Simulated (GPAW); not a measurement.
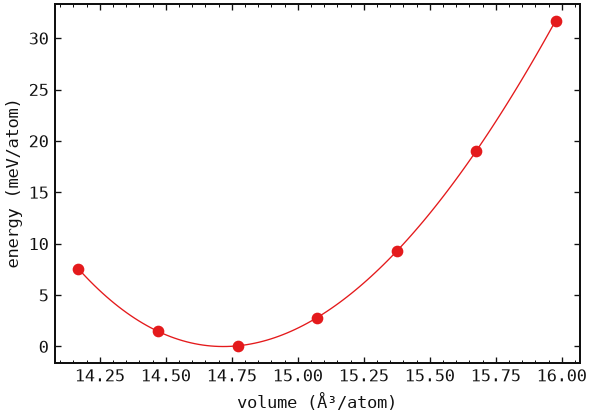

The plot gives the computed energy against volume for CaNi₂, space group Fd-3m (No. 227).

Starting cell:
```cif
data_structure
_symmetry_space_group_name_H-M 'P 1'
_symmetry_Int_Tables_number 1
_cell_length_a 5.0384
_cell_length_b 5.0384
_cell_length_c 5.0384
_cell_angle_alpha 60.000
_cell_angle_beta 60.000
_cell_angle_gamma 60.000
_cell_volume 90.44
loop_
_atom_site_label
_atom_site_type_symbol
_atom_site_fract_x
_atom_site_fract_y
_atom_site_fract_z
_atom_site_occupancy
Ni1 Ni 0.12500 0.12500 0.62500 1
Ni2 Ni 0.12500 0.62500 0.12500 1
Ni3 Ni 0.62500 0.12500 0.12500 1
Ni4 Ni 0.12500 0.12500 0.12500 1
Ca1 Ca 0.75000 0.75000 0.75000 1
Ca2 Ca 0.50000 0.50000 0.50000 1
```

Method: PAW DFT in plane waves, on a grid or in atomic orbitals, collinear spins; energies at scaled volumes of the given cell, shape and fractions fixed, counted from the fit's minimum, third-order Birch-Murnaghan fit (GPAW 26.7.0). Level: BP86 with D4, collinear spin.

k mesh 4×4×4; occupations Fermi–Dirac; smearing width 0.05 eV; potentials PAW data sets made by gpaw setup for the functional; wave cutoff 600 eV; program settings basis pw.

This calculation gives: equilibrium volume 14.72 Å³/atom and bulk modulus 110 GPa.

Now the level changes from BP86 with D4 to OLYP with D4. What happens?

The equilibrium volume rises from 14.72 to 14.86 Å³/atom (+1.0 %) and the bulk modulus falls from 110 to 99 GPa (−10 %).

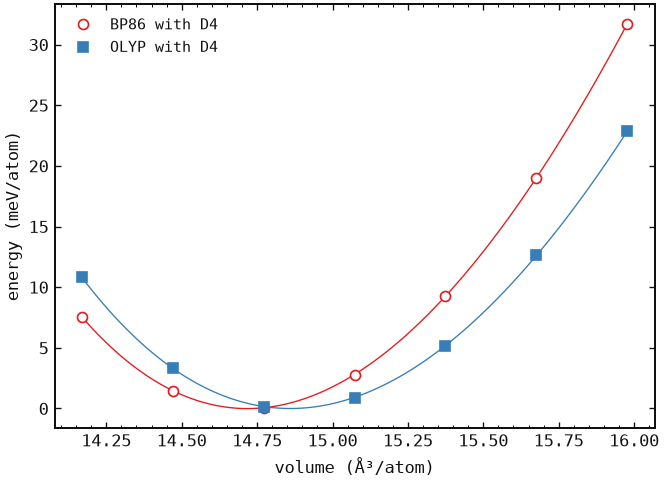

The two results together.

For BP86 with D4, limits of the calculation: coarse k mesh; nickel data set pressure off other codes.

For OLYP with D4, limits of the calculation: coarse k mesh.

V0 and the bulk modulus come from third-order Birch–Murnaghan fits.

Wall time of the runs with 6 atoms in the input: BP86+D4 equation of state, 12 min on one thread of Arm Neoverse V2; OLYP+D4 equation of state, 15 min on one thread of Arm Neoverse V1. This isn't a like-for-like benchmark. The hosts were shared with other jobs, which can slow a run.
